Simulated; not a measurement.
**Run report: HF, geometry relaxation**

System: HF.
Method: RKS PBE0-D4/def2-TZVP.

Figures and captions count atoms from 1; the log counts them from 0 in places.

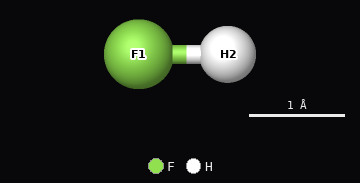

**Figure 1.** The structure as given in the input (ball-and-stick view, seen on its broad side; atoms are numbered from 1 in the order of the input). Bond lengths as drawn: F–H 0.93 Å.

## Results in brief

```json
{"quantity": "outcome", "value": "converged"}
{"quantity": "total energy", "value": "−2731.8032 eV"}
{"quantity": "mean-field energy", "value": "−2731.8017 eV"}
{"quantity": "dispersion energy", "value": "−0.0015 eV"}
{"quantity": "SCF solution under orbital rotations", "value": "stable"}
{"quantity": "largest force (length of the vector) at the end", "value": "0.006 eV/Å"}
{"quantity": "dipole moment", "value": "1.93 D"}
{"quantity": "hardware", "value": "8 threads of Intel Xeon, 31 GiB of memory available, shared host"}
{"quantity": "peak memory", "value": "0.48 GiB"}
```

## Input
```yaml
crystal:
  periodic: [false, false, false]
  atoms:
    - {symbol: F, position_ang: [2.241185, 1.447119, -1.612364]}
    - {symbol: H, position_ang: [1.434273, 1.693900, -1.210128]}
basis:
  gaussian: {orbitals: def2-TZVP}
hamiltonian: {xc: pbe0, dispersion: d4}
relax: {f_tol: 0.005, max_steps: 200}
```

Run as:
```bash
dft run in.yaml --threads 8 --pin off --events-out ev --progress --plain --max-ram 19148MiB
```

## What the program printed
```
Functional definition: PBE0
  name "PBE0"
  cite "Adamo & Barone, J. Chem. Phys. 110, 6158 (1999) doi:10.1063/1.478522"
  cite "Perdew, Burke & Ernzerhof, Phys. Rev. Lett. 77, 3865 (1996) doi:10.1103/PhysRevLett.77.3865"
  parent pbe
  parameter a = 0.25
  parameter kappa = 0.804
  parameter beta = 0.06672455060314922
  exchange = (1 - a)*pbe_x(kappa = kappa, mu = beta*pi^2/3) + a*exact_x
  correlation = pbe_c(beta = beta)
200 factors; their error is unknown
mean field evaluation 1: about -2730.4143 eV, gradient 3.1e1 eV
mean field evaluation 2: about -2729.1026 eV, gradient 4.6e1 eV
mean field evaluation 4: about -2731.7827 eV, gradient 1.3e-1 eV
mean field evaluation 8: about -2731.7953 eV, gradient 1.1e-2 eV
mean field -2731.79534647 eV, -100.3916273054 hartree, gradient 6.9e-6 eV, S^2 0.000000; 0 other end points of the search recorded, 0 dependent functions left out
the calculation of the forces begins
reference -2731.79535512 eV, -100.3916276234 hartree; 5, 5 occupied and 32, 32 virtual orbitals, 200 factors
relax step   1: F+E_penalty+E_count = -2731.79686459 eV  Δ(F+E_penalty+E_count) = +0.000e0 eV  max|allowed force component| = 7.315e-1 eV/Å  Δτ_max = 0.0000 Å  (21 SCF iters, accepted)
these checks for a lower state are left out or cut short: starts, cluster_reference, orbital_swaps, neighbouring_geometries, increment
200 factors; their error is unknown
mean field evaluation 16: about -2731.7887 eV, gradient 1.5e-3 eV
mean field -2731.80141297 eV, -100.3918502451 hartree, gradient 2.5e-5 eV, S^2 0.000000; 0 other end points of the search recorded, 0 dependent functions left out
the calculation of the forces begins
reference -2731.80142145 eV, -100.3918505569 hartree; 5, 5 occupied and 32, 32 virtual orbitals, 200 factors
relax step   2: F+E_penalty+E_count = -2731.80292727 eV  Δ(F+E_penalty+E_count) = -6.063e-3 eV  max|allowed force component| = 1.597e-1 eV/Å  Δτ_max = 0.0058 Å  (25 SCF iters, accepted)
these checks for a lower state are left out or cut short: starts, cluster_reference, orbital_swaps, neighbouring_geometries, increment
200 factors; their error is unknown
mean field -2731.80169958 eV, -100.3918607777 hartree, gradient 2.5e-5 eV, S^2 0.000000; 0 other end points of the search recorded, 0 dependent functions left out
the calculation of the forces begins
reference -2731.80170801 eV, -100.3918610877 hartree; 5, 5 occupied and 32, 32 virtual orbitals, 200 factors
relax step   3: F+E_penalty+E_count = -2731.80321283 eV  Δ(F+E_penalty+E_count) = -2.856e-4 eV  max|allowed force component| = 6.246e-3 eV/Å  Δτ_max = 0.0016 Å  (25 SCF iters, accepted)
these checks for a lower state are left out or cut short: starts, cluster_reference, orbital_swaps, neighbouring_geometries, increment
200 factors; their error is unknown
mean field evaluation 32: about -2731.7890 eV, gradient 2.0e-5 eV
mean field -2731.80169967 eV, -100.3918607813 hartree, gradient 2.5e-5 eV, S^2 0.000000; 0 other end points of the search recorded, 0 dependent functions left out
the calculation of the forces begins
reference -2731.80170811 eV, -100.3918610914 hartree; 5, 5 occupied and 32, 32 virtual orbitals, 200 factors
relax step   4: F+E_penalty+E_count = -2731.80321300 eV  Δ(F+E_penalty+E_count) = -1.679e-7 eV  max|allowed force component| = 4.879e-3 eV/Å  Δτ_max = 0.0001 Å  (25 SCF iters, accepted)
```

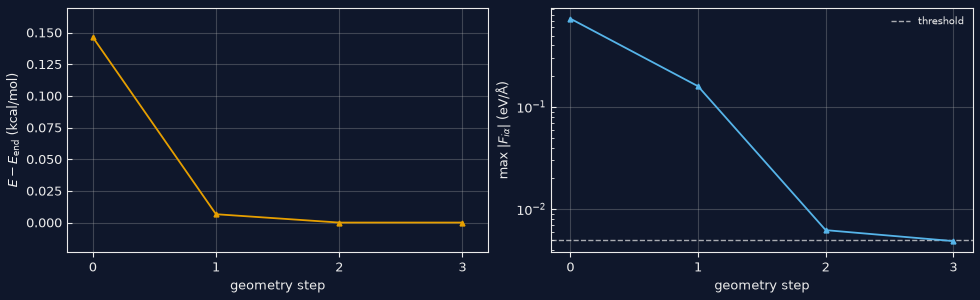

**Figure 2.** Progress of the relaxation, step by step (the first geometry is step 0 here and step 1 in the log). The largest moves after the best rigid fit, 0.007 Å, are those of F1 and H2. Largest moves by element: F 0.007 Å, H 0.007 Å. Among the contacts that change: F1–H2 0.935 → 0.920 Å. Over 3 geometry steps the energy falls by 0.15 kcal/mol. Largest force component: 0.73 eV/Å at the start, 0.0049 eV/Å at the end. (Atoms are counted from 1 in the order of the input.)

```
200 factors; their error is unknown
mean field -2731.80169967 eV, -100.3918607813 hartree, gradient 2.5e-5 eV, S^2 0.000000; 1 other end points of the search recorded, 0 dependent functions left out
the calculation of the forces begins
reference -2731.80170811 eV, -100.3918610914 hartree; 5, 5 occupied and 32, 32 virtual orbitals, 200 factors
Total energy: -2731.80322144 eV, -100.3919167051 hartree
Atom 0 at     2.234872     1.449050    -1.609217 Å, force    -0.004879     0.001492     0.002432 eV/Å
Atom 1 at     1.440586     1.691969    -1.213275 Å, force     0.004879    -0.001492    -0.002432 eV/Å
Dipole moment:    -0.346025     0.105826     0.172489 e Å
```

## Trajectory as extended XYZ (Å, eV, eV/Å), 4 frames, from step=1 to step=4
```
2
Properties=species:S:1:pos:R:3:forces:R:3 step=1 energy=-2731.79686
F     2.2412    1.4471   -1.6124   -0.7315   0.2237   0.3647
H     1.4343    1.6939   -1.2101    0.7315  -0.2237  -0.3647
2
Properties=species:S:1:pos:R:3:forces:R:3 step=2 energy=-2731.80293
F     2.2362    1.4487   -1.6099   -0.1597   0.0488   0.0796
H     1.4393    1.6924   -1.2126    0.1597  -0.0488  -0.0796
2
Properties=species:S:1:pos:R:3:forces:R:3 step=3 energy=-2731.80321
F     2.2348    1.4491   -1.6092    0.0062  -0.0019  -0.0031
H     1.4407    1.6919   -1.2133   -0.0062   0.0019   0.0031
2
Properties=species:S:1:pos:R:3:forces:R:3 step=4 energy=-2731.80321
F     2.2349    1.4490   -1.6092   -0.0049   0.0015   0.0024
H     1.4406    1.6920   -1.2133    0.0049  -0.0015  -0.0024
```

Timing: the PBE0-D4/def2-TZVP relaxation behind this (2 atoms in its input) needed 0.3 s (wall time) on 8 threads of Intel Xeon Platinum 8488C. The machine was shared with other jobs. The program was a development build.
